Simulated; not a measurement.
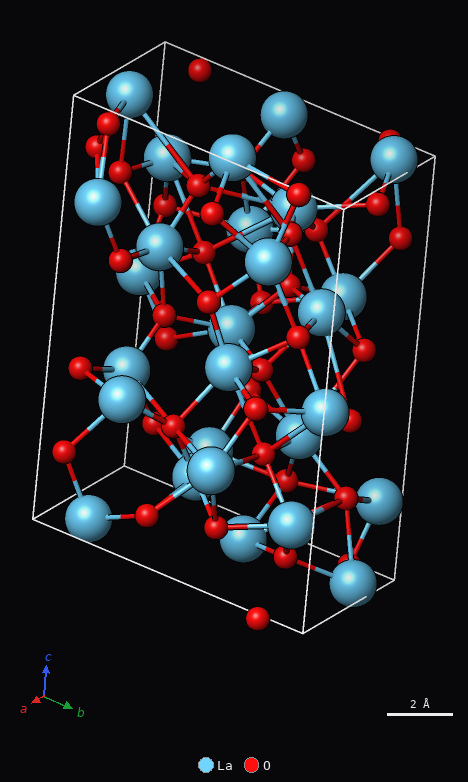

*The structure (ball-and-stick view of the cell of the calculation, seen slightly off an axis). An atom can appear more than once, as a periodic image.*

## Run report: La₂₄O₃₅, single-point calculation (part 1 of 3)

The run: single-point calculation of La₂₄O₃₅ (defect cell, 59 atoms in the cell). Method and program: DFT PBE, scalar-relativistic, plane waves, PAW, spin-polarised.

The structure derives from an entry of the Crystallography Open Database.

Output
```
Warning: the band count 258 (scf.n_extra_bands) hosts the net moment |M| = 0.5000 μB (N_el = 474) but caps the reachable moment at 2·n_bands − N_el = 42.0000 μB, below the 297 bands that the automatic rule leaves for it — a moment growing past the seed, or the majority channel's smearing tail, pins there with fewer empty majority states than that count leaves; raise or omit scf.n_extra_bands unless the cap is intended
Warning: checkpoint.read: spin seed differs: saved a68cf7a6de2f…, current 21d5ceb12768…; the loaded state replaces the seed-built initial guess (but the starting_ns of a DFT+U solve that opens without the state's occupation matrices), so the run may converge into the producing seed's basin, or, where the symmetry group that follows from this deck's starting moments and starting_ns does not hold the saved magnetisation, lose that magnetisation at its first build. Where atoms have moved since the state was saved, this difference can also decide whether moments are moved with them. A self-consistent run of this deck without the state starts from its starting moments and, under a DFT+U term, its starting_ns
La: projections on atomic orbitals take those of the free atom [Kr 4d10] 4f0 5s2 5p6 5d1 6s2, of charge +0.00 (hamiltonian.pseudopotentials.projection_atoms); the dataset's partial waves leave at most 1.9e-5 of an orbital's norm unspanned inside its sphere
scf.n_extra_bands = 21 over 237 filled bands (N_el = 474.0): the run solves 258 bands
Engine: dft, x86_64-unknown-linux-gnu
Pseudopotentials: kind: paw
Pseudopotential: La, paw, valence charge 11, recommended cutoff 420 eV (normal), La.paw
Pseudopotential: O, paw, valence charge 6, recommended cutoff 420 eV (normal), O.paw
Functional definition: PBE
  parameter kappa = 0.804
  parameter beta = 0.06672455060314922
  exchange = pbe_x(kappa = kappa, mu = beta*pi^2/3)
  correlation = pbe_c(beta = beta)
Crystal: 59 atoms, lattice volume = 982.310 Å³
Basis set: ecut = 420 eV, 19233 PW (Γ), exchange–correlation on 128×128×180 points (8 copies of the dense FFT grid, shifted against one another)
Bands: 258, of which v1, the nominal top of the filled ones, is band 237 counted from 1 (236 counted from 0)
Symmetry: 1 space group operations
Space group: P1 (ITA 1), of the structure as read, at distance tolerance 9.9e-5 Å
Magnetic group: BNS 1.1 (UNI 1), of the structure as read, at distance tolerance 9.9e-5 Å
k-points: 8
Non-local potential: La, projectors of the file, l = 0: 3, l = 1: 2, l = 2: 2, l = 3: 3
Non-local potential: O, projectors of the file, l = 0: 2, l = 1: 2, l = 2: 1
PAW form: soft (Blöchl's): semilocal exchange-correlation on the pseudo side does not see the compensation charge
PAW one-centre angular grid: La, 590 points (default); XC on 64 Gauss nodes
PAW one-centre angular grid: O, 110 points (default); XC on 64 Gauss nodes
Initial density: read from a saved state, or passed on in memory by an earlier SCF of this step, an earlier step, the calling program or the single point that the run made first
Stability of the state it starts from, as read at its close in the collinear treatment: not read negative (Ritz values of 1 − χ₀K, real part plus size of imaginary part, from 0.47 to 0.50, by its mixing steps under no symmetry); its run was given moments
Starting moments: Σ|m| = 0.54 μB on 25 of 59 sites; this step starts from the density that it was given
Initial wavefunctions: pseudopotential atomic-orbital guess
Functional: x = pbe(κ = 0.804, μ = 0.2195149727645171), c = pbe(β = 0.06672455060314922)
iter 1 solved again at ethr=8.07e-8 eV; its pass at ethr=3.10e-3 eV (dr2=3.82e-4 eV) is discarded
SCF iter   1: F=—  HF=-169947.941573 eV  |F-HF|=—  |Δ(HF+E_count)|=         —  Δρ=5.43e-7 (↑5.43e-7 ↓4.28e-7)  dr2=9.03e-9  dr2_m=6.62e-10  M=2.255 μB ∫|m|=3.273 μB  β_m=0.30  ethr=8.07e-8  ⟨swp⟩=4.4  Hψ=32379  notcnv=0
eigensolver tolerance schedule: the retry pair's looser diagonalisation over-reported the residual by 42354.13 of it (diagonalisation noise at an unbounded share of the residual, at the tolerance the schedule requests for it); recorded, not acted on — ethr = c·dr2/N_el stays at c = 1.0e-1
preconditioner: auto → Kerker (q_TF=auto, 2.416 Å⁻¹)  [metal: Δε(μ)=0.018 eV  Ē_g=11.610 eV  σ=0.050 eV  W_gap=0.20  n_scr=236 (ndim 8)  ℏωp=24.5 eV  f_vac=0.016  D(μ)=8.74/eV (n_scr^D=32)]
spin=Collinear: Kerker preconditioning applied to the charge; magnetization (m = ρ↑ − ρ↓) channel mixes plain (no charge-response kernel on spin).
SCF iter   2: F=—  HF=-169947.941074 eV  |F-HF|=—  |Δ(HF+E_count)|=   4.99e-4  Δρ=3.86e-7 (↑3.58e-7 ↓3.86e-7)  dr2=1.01e-8  dr2_m=4.18e-10  M=2.255 μB ∫|m|=3.273 μB  β_m=0.30  ethr=1.90e-12  ⟨swp⟩=8.1  Hψ=21677  notcnv=0
SCF iter   3: F=-169947.941074 eV  HF=-169947.941074 eV  |F-HF|=3.90e-9  |Δ(HF+E_count)|=  6.40e-10  Δρ=3.12e-7 (↑2.89e-7 ↓3.12e-7)  dr2=8.96e-9  dr2_m=3.43e-10  M=2.255 μB ∫|m|=3.273 μB  ethr=1.90e-12  ⟨swp⟩=1.0  Hψ=8340  notcnv=0
SCF 1 converged in 3 iterations: F = -169947.941074 eV  dr2 = 8.96e-9
  greatest PAW one-centre occupation: 0.973 electrons in one spin orbital (limit 2), on the La atom at site 21 (counted from 0), in its partial waves of l = 0
NSCF: frozen V_eff on 8 k-points
SCF converged after 3 iterations
Magnetization: 2.2553 μB (238.1276 up, 235.8724 down)
Absolute magnetization: 3.2925 μB (∫|ρ↑−ρ↓|, with the PAW one-centre terms)
Spin contamination: 0.5974 ħ² per cell (⟨S²⟩ above its minimum at these occupations)
Per-site moments (μB) at R_I (Å): [(0.0005837428049960346, 0.9627544413343508), (0.029586068125034306, 0.8938933111137625), (0.00020262653536245147, 0.9453077187140934), (0.0004029934588421327, 0.9135073734449547), (-0.021462943219358002, 0.8904415246197905), (-3.873783806838397e-5, 0.8979064572116502), (0.013505858032885473, 0.9057925396701343), (0.0018485977288857423, 0.9076972576053316), (0.11799113348398721, 0.8999640828345123), (0.014381045811414205, 0.9056977775299274), (0.011493386230945634, 0.9234670711427603), (0.06991250853726413, 0.8855510382889855), (0.0014969993038450576, 0.9149220682560126), (0.007875159837315824, 0.9226161872155253), (0.00031133544881545994, 0.9420372910688382), (-0.0010799237242446042, 0.9162409061190491), (0.002395753135474891, 0.9193201796194469), (0.00032550173126472777, 0.9558438135350941), (0.014120313212973482, 0.9368334634039363), (0.0026040425170061167, 0.8917870069968977), (0.051519277270612285, 0.9346816060592478), (0.045458472687395536, 0.9226814337276779), (0.0123745693963453, 0.927903709508343), (0.019830199753677464, 0.8889202323029965), (0.009433738467727678, 0.9364521610049009), (0.0002968521669848528, 0.9162409061190491), (0.003262510738212924, 0.8938933111137625), (-0.002413405397518327, 0.9777563158445883), (0.0008996387376574027, 0.9801868026722715), (0.008379548022666496, 0.9057925396701343), (0.009951646298785269, 0.9346816060592478), (0.007778860889275454, 0.9937509493817526), (0.01095039783511653, 0.9456618314221706), (0.004439245010483039, 0.9422218695506667), (0.007358142475276196, 1.0450054478785489), (0.005399889860996679, 0.6283118413424149), (0.006195805846993458, 0.8855510382889855), (0.0017136683002812755, 0.9226161872155253), (-0.0012928012479051663, 0.9639775188691202), (0.0006042513643037341, 0.9491320504052444), (0.0002244620159771344, 0.9461877998176738), (0.0005369720470526373, 0.8917870069968977), (-0.004018393166205264, 0.9771511461354682), (-0.0030990997416059404, 0.944457028511868), (-0.0019090549122161569, 0.9518210456611885), (0.012079815641206507, 0.9324256675533931), (-0.004443789566484819, 0.9056977775299274), (0.005492078360264468, 0.927903709508343), (0.0026830138642123524, 0.8889202323029965), (-0.00032064955081413253, 0.9135073734449547), (0.0007190846302095317, 0.9149220682560126), (0.00438697919439976, 0.8904415246197905), (0.0002482303503366046, 0.8979064572116502), (-2.7044307342744808e-5, 0.9627509695022604), (-0.000314474004497271, 0.9076972576053316), (0.0032565546650826596, 0.8999640828345123), (0.0023706981615674817, 0.9158975576672328), (0.007860727105644689, 0.6283118413424149), (0.011785535505505628, 0.9084490294963459)]
Free energy (F): -169947.941074 eV
Harris-Foulkes:  -169947.941074 eV  (|F-HF|=3.90e-9)
Internal energy: -169947.930142 eV  (E = F + TS)
E sigma→0 (E₀):  -169947.935608 eV
Entropy (-TS):   -0.010932 eV (-0.185 meV/atom)
Fermi energy:    12.340430 eV
--- Per-component energies (eV) ---
  E_band       = -132.017628
  E_kinetic    = 10854.336556
  E_local      = -20090.948313  (includes V_loc(G=0)·N_el)
  E_nonlocal   = 4006.597990
  E_hartree    = 7402.807616
  E_xc         = -5982.722652
  E_vxc        = -6910.358822  (∫ρ·V_xc dr)
  E_paw        = -135547.022660  (= ΣΔE_a)
  E_vpaw       = -2797.346986  (= ΣTr[D̂ρ^β])
  E_aug_tail   = 0.084670  (compensation charges beyond the density's cutoff)
  E_ewald      = -30591.063349
  E_smearing   = -0.010932  (= −TS)
  E_closure    = -0.000000  (closes the sum)
  Σ components = -169947.941074   (vs F -169947.941074, Δ=0.00e0)
--- Forces (eV/Å), atoms counted from 1 ---
  atom   1  La    -0.06534426    -0.13881583     0.10348132
  atom   2  La     0.42320122     0.30530235    -0.22840584
  atom   3  La     0.55185225    -0.20948713     0.58065520
  atom   4  La     0.09828656    -0.03620378    -0.18083064
  atom   5  La    -0.02078412    -0.05627364    -0.13926411
  atom   6  La    -0.23995993    -0.02278294    -0.04908720
  atom   7  La    -0.16755213    -0.38765732     0.30741041
  atom   8  La     0.04738371     0.46741969    -0.40620514
  atom   9  La    -0.33538507    -0.07644986    -0.42154106
  atom  10  La    -0.33645342     0.10974474     0.22962023
  atom  11  La    -0.23926897     0.55595668    -0.15653940
  atom  12  La     0.91641237    -0.31273928    -0.45785928
  atom  13  La    -0.06540590     0.39559955     0.36309991
  atom  14  La    -0.06676111    -0.05119184    -0.22450022
  atom  15  La    -0.10742832     0.04979122    -0.49396644
  atom  16  La     0.07964627     0.04677701    -0.11516070
  atom  17  La    -0.22104169    -0.04641895    -0.18867873
  atom  18  La    -0.13259396    -0.24515718     0.06674459
  atom  19  La     0.05309613    -0.06448956    -0.31291682
  atom  20  La    -0.13175718    -0.10677242     0.15052766
  atom  21  La    -0.14042358    -0.08871799     0.19055436
  atom  22  La     0.43248021    -0.35228203     0.00728566
  atom  23  La     0.62298370    -0.11003939    -0.44304230
  atom  24  La     0.14235267     0.00564272    -0.01860971
  atom  25  O      0.16542518    -0.06904416     0.63554642
  atom  26  O     -0.25905644    -0.31247270     0.50819754
  atom  27  O     -0.02539201     0.02978769    -0.22358519
  atom  28  O     -0.04263409    -0.24730556     0.09138245
  atom  29  O     -0.23762446    -0.05885293    -0.18357540
  atom  30  O     -0.24599917    -0.35448348     0.03604498
  atom  31  O     -0.17514761    -0.00032649    -0.26094928
  atom  32  O      0.21170315     0.04444936     0.11113893
  atom  33  O     -0.11724574     0.54916698    -0.63835300
  atom  34  O      0.09256434    -0.07742244     0.51805060
  atom  35  O     -0.21932802    -0.05645425     0.24871287
  atom  36  O     -1.04140581     0.21761632    -0.27952719
  atom  37  O     -0.23151797     0.38641072     1.84286773
  atom  38  O     -0.40434964    -0.24892585    -0.30070540
  atom  39  O      0.16871300     0.34163773     0.42836660
  atom  40  O      0.23353318    -0.10039204     0.15625594
  atom  41  O     -0.09583216    -0.02820959    -0.25649865
  atom  42  O     -0.16399349    -0.22792203    -0.68816791
  atom  43  O     -0.03448017     0.09784994    -0.13326514
  atom  44  O     -0.03793753    -0.33850157    -0.35870284
  atom  45  O     -0.03909855     0.09738974    -0.01553102
  atom  46  O      0.36640352    -0.19679221    -0.19268547
  atom  47  O     -0.22275878     0.30960418     0.16808373
  atom  48  O     -0.04552390    -0.16584120    -0.23847899
  atom  49  O      0.47568914    -0.03050574    -0.05248328
  atom  50  O      0.35360046    -0.20104202    -0.13350533
  atom  51  O      0.02024905     0.04204382     0.02170972
  atom  52  O     -0.06445507     0.05566212     0.83775385
  atom  53  O      0.04577072    -0.15138108     0.34642885
  atom  54  O     -0.27414644    -0.02062274     0.01246216
  atom  55  O     -0.12395485     0.24573715    -0.46690213
  atom  56  O      0.14403666    -0.39976824     0.44858192
  atom  57  O     -0.36738898     0.25773998     0.01293797
  atom  58  O      0.48256849     0.38731300     0.12197861
  atom  59  O      0.61147816     0.59313619    -0.28633209
  max |Σ_I F_I| component: 3.34e-5 eV/Å
--- Band table (eV; the first three rows and the last of 16) ---
  k-point 0 ↑: bands = ["-20.7087", "-20.2764", "-20.2235", "-20.1558", "-20.1058", "-20.0629", "-20.0399", "-20.0117", "-19.9954", "-19.9807", "-19.9668", "-19.9486", "-19.9240", "-19.8567", "-19.8339", "-19.8242", "-19.7987", "-19.7607", "-19.7257", "-19.7156", "-19.6809", "-19.5739", "-19.4472", "-19.4138", "-11.0138", "-8.4016", "-8.2494", "-7.9248", "-7.8705", "-7.8398", "-7.8090", "-7.7642", "-7.6799", "-7.6084", "-7.5520", "-7.4956", "-7.4187", "-7.4109", "-7.3597", "-7.2394",
      "-7.2231", "-7.1784", "-7.1300", "-7.0684", "-7.0168", "-6.9280", "-6.8812", "-6.8485", "-6.7078", "-6.6500", "-6.5970", "-6.5001", "-6.4903", "-6.3480", "-6.3009", "-6.2286", "-6.0430", "-5.9215", "-5.6758", "-4.7707", "-4.5341", "-4.4043", "-4.3636", "-4.2983", "-4.2268", "-4.1904", "-4.1278", "-4.1132", "-4.0742", "-4.0532", "-4.0435", "-4.0326", "-3.9873", "-3.9413", "-3.9052", "-3.8882", "-3.8393", "-3.8301", "-3.8046", "-3.7849",
      "-3.7566", "-3.7305", "-3.7174", "-3.6952", "-3.6704", "-3.6629", "-3.6382", "-3.6350", "-3.5969", "-3.5746", "-3.5439", "-3.5039", "-3.4971", "-3.4500", "-3.4284", "-3.3714", "-3.3301", "-3.3270", "-3.2966", "-3.2686", "-3.2029", "-3.1739", "-3.1369", "-3.1085", "-2.8405", "-2.8115", "-2.6871", "-2.6642", "-2.5924", "-2.5539", "-2.4932", "-2.4918", "-2.4345", "-2.3806", "-2.2667", "-2.2369", "-2.1701", "-2.1494", "-2.1144", "-1.9948",
      "-1.9248", "-1.8488", "-1.8264", "-1.7955", "-1.7237", "-1.6978", "-1.6431", "-1.5521", "-1.4261", "-1.3858", "-1.2021", "4.3975", "5.7660", "6.0095", "6.7106", "6.7925", "6.8237", "6.8691", "6.8969", "6.9628", "7.0233", "7.0409", "7.1047", "7.1692", "7.1737", "7.2497", "7.3009", "7.3149", "7.3442", "7.3666", "7.3754", "7.4181", "7.4457", "7.5018", "7.5168", "7.5568", "7.5879", "7.6037", "7.6390", "7.6637",
      "7.6701", "7.7217", "7.7360", "7.7559", "7.8017", "7.8461", "7.8767", "7.8987", "7.9356", "7.9666", "7.9722", "8.0048", "8.0381", "8.1089", "8.1164", "8.1295", "8.1479", "8.1836", "8.2031", "8.2731", "8.3228", "8.3336", "8.3866", "8.4177", "8.4375", "8.4684", "8.4708", "8.4996", "8.5187", "8.5559", "8.5750", "8.5983", "8.6263", "8.6786", "8.6917", "8.7441", "8.7635", "8.7872", "8.8305", "8.8526",
      "8.8800", "8.9182", "8.9455", "8.9703", "9.0088", "9.0204", "9.0638", "9.0812", "9.1318", "9.1422", "9.1739", "9.1787", "9.2045", "9.2219", "9.2631", "9.2977", "9.3392", "9.3658", "9.4024", "9.4468", "9.4678", "9.5197", "9.5482", "9.5842", "9.6203", "9.6536", "9.6925", "9.7352", "9.7912", "9.7936", "9.8525", "9.9327", "10.0023", "10.1181", "10.1531", "11.5764", "11.7140", "12.0414", "12.4469", "12.8400",
      "12.9362", "13.0656", "13.1248", "13.1775", "13.3321", "13.4180", "13.5484", "13.6228", "13.6630", "13.7009", "13.8031", "13.8339", "13.8936", "13.9605", "13.9926", "14.0274", "14.1105", "14.1238"]
```

Time and hardware: the run behind this (59 atoms in its input, 3 SCF iterations) took 3 min (wall time) on 8 threads of Intel Xeon Platinum 8175M (Skylake/Cascade Lake), with a peak memory of 13 GiB. Command: `dft run input.yaml --threads 8 --pin off --max-ram 16384MiB --backend cpu --events-out ev --progress --plain --runs-dir out`. The machine was shared, so the time is rough. The program was a development build.
